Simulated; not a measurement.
# GeH6O2Si2: one molecule under many settings

How do the results and run time of GeH6O2Si2 respond when the settings are drawn wide?

Computed with an electronic-structure code, Gaussian basis. Level: the settings change from run to run.

## (1) The molecule

The structure was relaxed beforehand with PBE0-D4 in a triple-zeta def2 set.

SMILES `[SiH3][O][Ge][O][SiH3]`, 11 atoms, charge 0, spin multiplicity 1.

Atoms are counted from 1 here; the program's logs count them from 0.

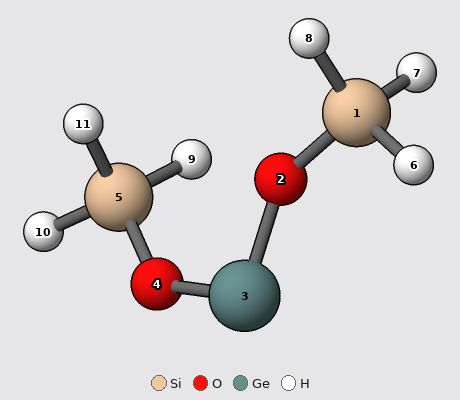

The geometry (silicon light orange, oxygen red, germanium teal, hydrogen white); atoms are numbered from 1 in the order of the file.

As a file:

```
Si    0.6285    1.7978    1.3656
O     0.6395    0.5702    0.2772
Ge    1.7595   -0.2371   -0.8672
O     0.5953   -1.4269   -1.4824
Si   -0.9933   -1.7387   -1.1577
H     1.9618    2.4609    1.4238
H    -0.3909    2.8022    0.9686
H     0.2981    1.2639    2.7114
H    -1.8427   -0.5609   -1.4725
H    -1.4075   -2.8784   -2.0147
H    -1.1829   -2.1100    0.2685
```

## (2) CCSD(T)/def2-SVPD

This run has 1 DIIS vectors.

The input, in.yaml:

```yaml
crystal:
  periodic: [false, false, false]
  atoms:
    - {symbol: Si, position_ang: [0.628475, 1.797845, 1.365640]}
    - {symbol: O, position_ang: [0.639545, 0.570196, 0.277229]}
    - {symbol: Ge, position_ang: [1.759536, -0.237149, -0.867183]}
    - {symbol: O, position_ang: [0.595256, -1.426910, -1.482400]}
    - {symbol: Si, position_ang: [-0.993333, -1.738737, -1.157691]}
    - {symbol: H, position_ang: [1.961786, 2.460947, 1.423781]}
    - {symbol: H, position_ang: [-0.390869, 2.802190, 0.968594]}
    - {symbol: H, position_ang: [0.298090, 1.263896, 2.711418]}
    - {symbol: H, position_ang: [-1.842683, -0.560870, -1.472546]}
    - {symbol: H, position_ang: [-1.407526, -2.878350, -2.014749]}
    - {symbol: H, position_ang: [-1.182877, -2.109958, 0.268508]}
basis:
  gaussian: {orbitals: def2-SVPD}
hamiltonian: {xc: {name: HF}}
correlation: {method: ccsd_t, diis_vectors: 1}
```

Run with:

```bash
dft run in.yaml --threads 2 --pin off --events-out ev --progress --plain --max-ram 32768MiB --backend cuda --devices 0, --max-vram 18GiB
```

Standard output, shortened:

```text
Functional definition: HF
  name "HF"
  cite "Fock, Z. Phys. 61, 126 (1930) doi:10.1007/BF01340294"
  parent pbe
[...]
1742 factors; integrals over basis functions are off by at most 8.3e-4 eV
[...]
mean field -76355.96597909 eV, -2806.0299937991 hartree, gradient 2.3e-6 eV, S^2 0.000000; 0 other end points of the search recorded, 0 dependent functions left out
21 core orbitals not correlated: weight in the atoms' cores, before any rotation towards them, 1.000 or more for the frozen orbitals, at most 0.000 for the correlated occupied ones
reference -76355.96597909 eV, -2806.0299937991 hartree; 20, 20 occupied and 139, 139 virtual orbitals, 1742 factors
second order -22.15452783 eV of doubles, -0.00000000 eV of singles
cycle   1  -22.33566491 eV  change   -1.8e-1 eV  update   1.4e-1
[...]
cycle  13  -23.30070226 eV  change    2.2e-5 eV  update   1.1e-5
perturbative correction -0.72102447 eV, -0.0264971607 hartree
Total energy: -76379.98770583 eV, -2806.9127759742 hartree
```

It took 11 s on 1 × H100 (card shared with other runs) with 2 threads of AMD EPYC 7R13, shared host; peak host memory 0.82 GiB.

T1 0.015.

## (3) PBE-QIDH/def2-SVPD

Set apart from the defaults: atoms shaken by 0.03 Å, the search for lower states set to full.

The input, in.yaml:

```yaml
crystal:
  periodic: [false, false, false]
  atoms:
    - {symbol: Si, position_ang: [0.661082, 1.814854, 1.359954]}
    - {symbol: O, position_ang: [0.649653, 0.526559, 0.263908]}
    - {symbol: Ge, position_ang: [1.706321, -0.240299, -0.845464]}
    - {symbol: O, position_ang: [0.581245, -1.433617, -1.456904]}
    - {symbol: Si, position_ang: [-0.973680, -1.710299, -1.143965]}
    - {symbol: H, position_ang: [1.917792, 2.492268, 1.463165]}
    - {symbol: H, position_ang: [-0.382278, 2.817530, 0.994891]}
    - {symbol: H, position_ang: [0.235923, 1.275398, 2.691990]}
    - {symbol: H, position_ang: [-1.897008, -0.567866, -1.468196]}
    - {symbol: H, position_ang: [-1.393381, -2.868096, -2.030917]}
    - {symbol: H, position_ang: [-1.165789, -2.134518, 0.225585]}
basis:
  gaussian: {orbitals: def2-SVPD}
hamiltonian: {xc: {name: PBE-QIDH}}
scf: {lower_state_search: full}
output: {forces: true}
```

Run with:

```bash
dft run in.yaml --threads 2 --pin off --events-out ev --progress --plain --max-ram 32768MiB --backend cpu
```

Standard output, shortened:

```text
Functional definition: PBE-QIDH
  name "PBE-QIDH"
  cite "Brémond, Sancho-García, Pérez-Jiménez & Adamo, J. Chem. Phys. 141, 031101 (2014) doi:10.1063/1.4890314"
  cite "Perdew, Burke & Ernzerhof, Phys. Rev. Lett. 77, 3865 (1996) doi:10.1103/PhysRevLett.77.3865"
[...]
1742 factors; integrals over basis functions are off by at most 8.0e-4 eV
[...]
mean field -76410.92682463 eV, -2808.0497676187 hartree, gradient 4.1e-6 eV, S^2 0.000000; 0 other end points of the search recorded, 0 dependent functions left out
21 core orbitals not correlated: weight in the atoms' cores, before any rotation towards them, 1.000 or more for the frozen orbitals, at most 0.000 for the correlated occupied ones
reference -76410.92684210 eV, -2808.0497682607 hartree; 20, 20 occupied and 139, 139 virtual orbitals, 1742 factors
second order -25.15907829 eV of doubles, -0.00000000 eV of singles
[...]
Atom 1 at     0.649653     0.526559     0.263908 Å, force    -1.254524     1.455018     1.646453 eV/Å
Atom 2 at     1.706321    -0.240299    -0.845464 Å, force     2.215048    -0.359422    -1.185163 eV/Å
Atom 3 at     0.581245    -1.433617    -1.456904 Å, force     1.451333     0.114262    -0.617155 eV/Å
Atom 4 at    -0.973680    -1.710299    -1.143965 Å, force    -2.600803    -0.923651    -0.829623 eV/Å
Atom 5 at     1.917792     2.492268     1.463165 Å, force     1.071393     0.306334    -0.061209 eV/Å
Atom 6 at    -0.382278     2.817530     0.994891 Å, force     0.172370    -0.165951    -0.192768 eV/Å
Atom 7 at     0.235923     1.275398     2.691990 Å, force     0.269067     0.027000    -0.252222 eV/Å
Atom 8 at    -1.897008    -0.567866    -1.468196 Å, force     0.369124    -0.129144     0.136453 eV/Å
Atom 9 at    -1.393381    -2.868096    -2.030917 Å, force     0.125694     0.432575     0.304083 eV/Å
Atom 10 at    -1.165789    -2.134518     0.225585 Å, force    -0.113646    -0.084791     0.781018 eV/Å
Dipole moment:     0.215326     0.299945     0.171925 e Å
```

It took 21 s on 2 threads of AMD EPYC 7R13, shared host; peak memory 0.7 GiB.

Largest force 2.882 eV/Å, dipole 1.96 D.

## (4) B2PLYP/ANO-RCC-VTZP

The input, in.yaml:

```yaml
crystal:
  periodic: [false, false, false]
  atoms:
    - {symbol: Si, position_ang: [0.628475, 1.797845, 1.365640]}
    - {symbol: O, position_ang: [0.639545, 0.570196, 0.277229]}
    - {symbol: Ge, position_ang: [1.759536, -0.237149, -0.867183]}
    - {symbol: O, position_ang: [0.595256, -1.426910, -1.482400]}
    - {symbol: Si, position_ang: [-0.993333, -1.738737, -1.157691]}
    - {symbol: H, position_ang: [1.961786, 2.460947, 1.423781]}
    - {symbol: H, position_ang: [-0.390869, 2.802190, 0.968594]}
    - {symbol: H, position_ang: [0.298090, 1.263896, 2.711418]}
    - {symbol: H, position_ang: [-1.842683, -0.560870, -1.472546]}
    - {symbol: H, position_ang: [-1.407526, -2.878350, -2.014749]}
    - {symbol: H, position_ang: [-1.182877, -2.109958, 0.268508]}
basis:
  gaussian: {orbitals: ANO-RCC-VTZP}
hamiltonian: {xc: {name: B2PLYP}}
output: {forces: true}
```

Same command.

Standard output, shortened:

```text
Functional definition: B2PLYP
  name "B2PLYP"
  cite "Grimme, J. Chem. Phys. 124, 034108 (2006) doi:10.1063/1.2148954"
  cite "Becke, Phys. Rev. A 38, 3098 (1988) doi:10.1103/PhysRevA.38.3098"
  cite "Lee, Yang & Parr, Phys. Rev. B 37, 785 (1988) doi:10.1103/PhysRevB.37.785"
[...]
1513 factors; integrals over basis functions are off by at most 1.1e-3 eV
[...]
mean field -77072.74284557 eV, -2832.3710577934 hartree, gradient 2.9e-6 eV, S^2 0.000000; 0 other end points of the search recorded, 0 dependent functions left out
21 core orbitals not correlated: weight in the atoms' cores, before any rotation towards them, 1.000 or more for the frozen orbitals, at most 0.000 for the correlated occupied ones
reference -77072.74304628 eV, -2832.3710651693 hartree; 20, 20 occupied and 214, 214 virtual orbitals, 1513 factors
second order -39.64364629 eV of doubles, -0.00000000 eV of singles
[...]
Atom 1 at     0.639545     0.570196     0.277229 Å, force    -0.122639    -0.111014    -0.051631 eV/Å
Atom 2 at     1.759536    -0.237149    -0.867183 Å, force     0.292765     0.015158    -0.097947 eV/Å
Atom 3 at     0.595256    -1.426910    -1.482400 Å, force     0.159755    -0.071496    -0.123736 eV/Å
Atom 4 at    -0.993333    -1.738737    -1.157691 Å, force    -0.478528    -0.131501     0.063911 eV/Å
Atom 5 at     1.961786     2.460947     1.423781 Å, force    -0.135899    -0.065307    -0.003301 eV/Å
Atom 6 at    -0.390869     2.802190     0.968594 Å, force     0.110965    -0.107653     0.044312 eV/Å
Atom 7 at     0.298090     1.263896     2.711418 Å, force     0.035878     0.059174    -0.144160 eV/Å
Atom 8 at    -1.842683    -0.560870    -1.472546 Å, force     0.089066    -0.124620     0.030698 eV/Å
Atom 9 at    -1.407526    -2.878350    -2.014749 Å, force     0.047338     0.124714     0.093150 eV/Å
Atom 10 at    -1.182877    -2.109958     0.268508 Å, force     0.020421     0.036335    -0.150025 eV/Å
Dipole moment:     0.243323     0.135608     0.027718 e Å
```

Wall time 68 s (2 threads of AMD EPYC 7R13, shared host); peak memory 1.2 GiB.

Largest force 0.507 eV/Å, dipole 1.34 D.

## (5) B3LYP/STO-3G

Options: unrestricted orbitals, a point charge of -1.00 e beside it, high accuracy.

in.yaml: that of step 4 with these lines changed.

```diff
@@ -15,4 +15,5 @@
 basis:
-  gaussian: {orbitals: ANO-RCC-VTZP}
-hamiltonian: {xc: {name: B2PLYP}}
-output: {forces: true}
+  gaussian: {orbitals: STO-3G, point_charges: [{charge: -1.00, position_ang: [4.532, -0.399, 0.997]}]}
+magnetization: {spin_polarized: true, initial_magnetization: 0}
+hamiltonian: {xc: {name: B3LYP}}
+accuracy: high
```

Launched as before.

Standard output, shortened:

```text
Functional definition: B3LYP
  name "B3LYP"
  cite "Stephens, Devlin, Chabalowski & Frisch, J. Phys. Chem. 98, 11623 (1994) doi:10.1021/j100096a001"
  cite "Becke, Phys. Rev. A 38, 3098 (1988) doi:10.1103/PhysRevA.38.3098"
  cite "Lee, Yang & Parr, Phys. Rev. B 37, 785 (1988) doi:10.1103/PhysRevB.37.785"
  cite "Vosko, Wilk & Nusair, Can. J. Phys. 58, 1200 (1980) doi:10.1139/p80-159"
[...]
979 factors; integrals over basis functions are off by at most 3.3e-8 eV
[...]
mean field -75575.11673774 eV, -2777.3343134579 hartree, gradient 2.1e-8 eV, S^2 0.000000; 0 other end points of the search recorded, 0 dependent functions left out
reference -75575.11677809 eV, -2777.3343149409 hartree; 41, 41 occupied and 11, 11 virtual orbitals, 979 factors
Total energy: -75575.11677809 eV, -2777.3343149409 hartree
```

Wall time 5.5 s (2 threads of AMD EPYC 7R13, shared host); peak memory 0.36 GiB.

⟨S²⟩ 0.000.

## (6) B97M-V/cc-pVDZ

Set apart from the defaults: coordinates scaled by 1.25, a grid of angular degree 47.

The input, in.yaml:

```yaml
crystal:
  periodic: [false, false, false]
  atoms:
    - {symbol: Si, position_ang: [0.785594, 2.247307, 1.707050]}
    - {symbol: O, position_ang: [0.799431, 0.712745, 0.346537]}
    - {symbol: Ge, position_ang: [2.199419, -0.296436, -1.083978]}
    - {symbol: O, position_ang: [0.744070, -1.783638, -1.853000]}
    - {symbol: Si, position_ang: [-1.241666, -2.173422, -1.447114]}
    - {symbol: H, position_ang: [2.452233, 3.076184, 1.779726]}
    - {symbol: H, position_ang: [-0.488586, 3.502737, 1.210742]}
    - {symbol: H, position_ang: [0.372612, 1.579870, 3.389272]}
    - {symbol: H, position_ang: [-2.303354, -0.701088, -1.840683]}
    - {symbol: H, position_ang: [-1.759407, -3.597938, -2.518436]}
    - {symbol: H, position_ang: [-1.478596, -2.637448, 0.335635]}
basis:
  gaussian: {orbitals: cc-pVDZ, final_grid: {core_spheres: 20, valence_spheres: 16, degree: 47}}
hamiltonian: {xc: {name: B97M-V}}
```

Launched as before.

Standard output, shortened:

```text
Functional definition: B97M-V
  name "B97M-V"
  cite "Mardirossian & Head-Gordon, J. Chem. Phys. 142, 074111 (2015) doi:10.1063/1.4907719"
  cite "Becke, J. Chem. Phys. 107, 8554 (1997) doi:10.1063/1.475007"
  cite "Vydrov & Van Voorhis, J. Chem. Phys. 133, 244103 (2010) doi:10.1063/1.3521275"
  # Of w^i u^j: cxij and so on, Table III.
[...]
  gx(w, u) = cx00 + cx01*u + cx02*u^2 + (cx10 + cx11*u)*w
  gss(w, u) = css00 + css02*u^2 + css10*w + (css32*w^3 + css42*w^4)*u^2
  gos(w, u) = cos00 + cos01*u + cos03*u^3 + cos10*w + cos32*w^3*u^2
[...]
      + integral(e_c_pw_mod_opposite_spin*gos(b97_w_opposite, b97_u_opposite)) + vv10(b, c)
1469 factors; their error is unknown
[...]
mean field -76442.32442962 eV, -2809.2036083199 hartree, gradient 3.6e-5 eV, S^2 0.000000; 0 other end points of the search recorded, 0 dependent functions left out
reference -76442.32450719 eV, -2809.2036111708 hartree; 41, 41 occupied and 80, 80 virtual orbitals, 1469 factors
Total energy: -76442.32450719 eV, -2809.2036111708 hartree
```

Wall time 7.5 s (2 threads of AMD EPYC 7R13, shared host); peak memory 0.26 GiB.

(Part 1 of 2 ends here.)
